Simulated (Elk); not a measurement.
# How the number of empty states moves the magnetism of KFeF3, part 2 of 2

Aim: see how far moments and order energies of KFeF3 move with the number of empty states, and what each rung costs.

Elk 11.2.3 (patched build); LDA (Perdew-Wang); all-electron APW+lo, Dirac cores, scalar-relativistic bands.

So far, largest spin moment in the muffin-tin sphere (μB): step 2 (rung 1 (2 empty states an atom), start ferro +) 3.51; step 3 (nempty 4) 3.55; step 4 (nempty 8) 3.57.

## Step 5: Rung 4 (16 empty states an atom), start ferro +

File elk.in:

```
tasks
  0

xctype
  3

rgkmax
  7.0

nempty
  16

swidth
  0.003

reducebf
  0.6

epsengy
  1e-05

maxscl
  100

lmaxi
  2

stype
  0

spinpol
  .true.

sppath
  './'

avec
  7.78529368823 0.00000000000 0.00000000000
  0.00000000000 7.78529368823 0.00000000000
  0.00000000000 0.00000000000 7.78529368823

atoms
  3
  'K.in'
  1
  0.5000000000 0.5000000000 0.5000000000   0.000000 0.000000 0.000000
  'Fe.in'
  1
  0.0000000000 0.0000000000 0.0000000000   0.000000 0.000000 -0.600000
  'F.in'
  3
  0.5000000000 0.0000000000 0.0000000000   0.000000 0.000000 0.000000
  0.0000000000 0.5000000000 0.0000000000   0.000000 0.000000 0.000000
  0.0000000000 0.0000000000 0.5000000000   0.000000 0.000000 0.000000

ngridk
  6 6 6
```

Run with:

```bash
$ OMP_NUM_THREADS=2 elk
```

Numbers of over 12 decimals in the logs are rounded to 6 here.

Output:

```text
┌─────────────────────────┐
│ Elk code version 11.2.3 │
└─────────────────────────┘

All units are atomic (Hartree, Bohr, etc.)

┌─────────────────────────────────────────────────┐
│ Ground-state run starting from atomic densities │
└─────────────────────────────────────────────────┘

Lattice vectors :
   7.785293688       0.000000000       0.000000000
   0.000000000       7.785293688       0.000000000
   0.000000000       0.000000000       7.785293688

Species : 1 (K)
 muffin-tin radius :    2.400000000
[...]
error                       :   0.3059349377E-03

Moments :
 interstitial                :   0.1317636093
 muffin-tins
  species : 1 (K)
   atom 1                    :  -0.1338086967E-02
  species : 2 (Fe)
   atom 1                    :    3.581162064
  species : 3 (F)
   atom 1                    :   0.9613067228E-01
   atom 2                    :   0.9613067228E-01
   atom 3                    :   0.9613067228E-01
 total in muffin-tins        :    3.868215994
 total moment                :    3.999979603

┌──────────────────────────────┐
│ Self-consistent loop stopped │
└──────────────────────────────┘

Wrote STATE.OUT

[key lines of the parts left out:]
total energy                :     -2169.4054189558
```

Run time: 91 s. Hardware: 2 threads of Arm Neoverse V2, shared host; peak memory 0.15 GiB.

This step gave:

* magnetization: 4.000 μB
* final state: ferromagnetic
* largest moment: 3.581 μB

The largest moment moves by +0.01 μB from rung 3, at 1.6 times its CPU time.

## Step 6: Rung 5 (30 empty states an atom), start ferro +

elk.in: that of step 5 with these lines changed.

```diff
@@ -10,3 +10,3 @@
 nempty
-  16
+  30
```

Run with:

```bash
$ OMP_NUM_THREADS=2 elk
```

Output:

```text
┌─────────────────────────┐
│ Elk code version 11.2.3 │
└─────────────────────────┘

All units are atomic (Hartree, Bohr, etc.)

┌─────────────────────────────────────────────────┐
│ Ground-state run starting from atomic densities │
└─────────────────────────────────────────────────┘

Lattice vectors :
   7.785293688       0.000000000       0.000000000
   0.000000000       7.785293688       0.000000000
   0.000000000       0.000000000       7.785293688

Species : 1 (K)
 muffin-tin radius :    2.400000000
[...]
error                       :   0.3075042824E-03

Moments :
 interstitial                :   0.1312406178
 muffin-tins
  species : 1 (K)
   atom 1                    :  -0.1478828631E-02
  species : 2 (Fe)
   atom 1                    :    3.581016507
  species : 3 (F)
   atom 1                    :   0.9640006395E-01
   atom 2                    :   0.9640006395E-01
   atom 3                    :   0.9640006395E-01
 total in muffin-tins        :    3.868737870
 total moment                :    3.999978488

┌──────────────────────────────┐
│ Self-consistent loop stopped │
└──────────────────────────────┘

Wrote STATE.OUT

[key lines of the parts left out:]
total energy                :     -2169.4055782493
```

Elapsed: 3.1 min, on 2 threads; peak memory 0.24 GiB.

Read from the output:

- magnetization: 4.000 μB
- final state: ferromagnetic
- largest moment: 3.581 μB

The largest moment is that of rung 4, at 2.0 times its CPU time.

## Step 7: Another try

An input with a fault is tried, to see how the program answers.

File elk.in:

```
tasks
  0

xctype
  3

rgkmax
  7.0

nempty
  3

swidth
  0.003

reducebf
  0.6

epsengy
  1e-05

maxscl
  60

lmaxi
  2

stype
  0

spinpol
  .true.

dft+u
  1 1
  9 2 0.15 0.03

sppath
  './'

avec
  7.78529368823 0.00000000000 0.00000000000
  0.00000000000 7.78529368823 0.00000000000
  0.00000000000 0.00000000000 7.78529368823

atoms
  3
  'K.in'
  1
  0.5000000000 0.5000000000 0.5000000000   0.000000 0.000000 0.000000
  'Fe.in'
  1
  0.0000000000 0.0000000000 0.0000000000   0.000000 0.000000 -0.600000
  'F.in'
  3
  0.5000000000 0.0000000000 0.0000000000   0.000000 0.000000 0.000000
  0.0000000000 0.5000000000 0.0000000000   0.000000 0.000000 0.000000
  0.0000000000 0.0000000000 0.5000000000   0.000000 0.000000 0.000000

ngridk
  6 6 6
```

Run with:

```bash
$ OMP_NUM_THREADS=2 elk
```

Output:

```text
┌─────────────────────────────────┐
│ Elk code version 11.2.3 started │
└─────────────────────────────────┘

Error(readinput): invalid species number in dft+u block : 9
```

It took 0.01 s on 2 threads; peak memory 0.05 GiB.

The program refused the input before any cycle.

The program's message: “Error(readinput): invalid species number in dft+u block : 9”

The fault put into the input: a U on a species that isn't there.

The first number of the line is the species' place in the list of atoms.

## Step 8: Side by side

Ladder, by row:

```csv
rung,empty states an atom,state from the first start,"moment, first (μB)",CPU time (s)
1,2,ferromagnetic,3.506,71.77
2,4,ferromagnetic,3.546,88.45
3,8,ferromagnetic,3.573,115.2
4,16,ferromagnetic,3.581,180
5,30,ferromagnetic,3.581,362
```

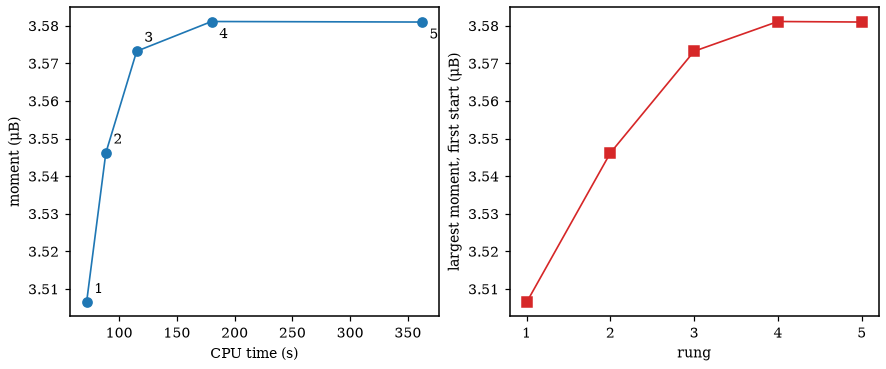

Result against cost, rungs numbered as in the table, and the moment by rung.

## Step 9: Results

```json
{"range of the moment in the table, first start": "3.51 to 3.58 μB", "range of CPU time": "72 s to 6 min", "first rung from which all stay within 0.03 μB of the last": "3"}
```

What this shows: From rung 3 on the result stays within 0.0078 μB of the last rung, inside the margin of 0.03 μB set for it, at 32 % of the last rung's cost. Only the parallel start was run, so no other order was compared. The smearing is not Fermi–Dirac, so its width is no temperature.

[Logs and program files are shortened in this print: banners, set-up blocks, solver, clock and traceback lines can be left out without a mark of their own.]

[Logs are printed without paths, hosts, clocks, repeated set-up lines and the standing remarks that a program may print on its own settings, such as how far it seeks lower states.]

[Hosts, paths, dates, database ids (printed as entryN), source tags and the programs' standing remarks are cut or masked in the printed files.]

[Where a cell is said to come from a database of computed structures, the database is the Materials Project.]
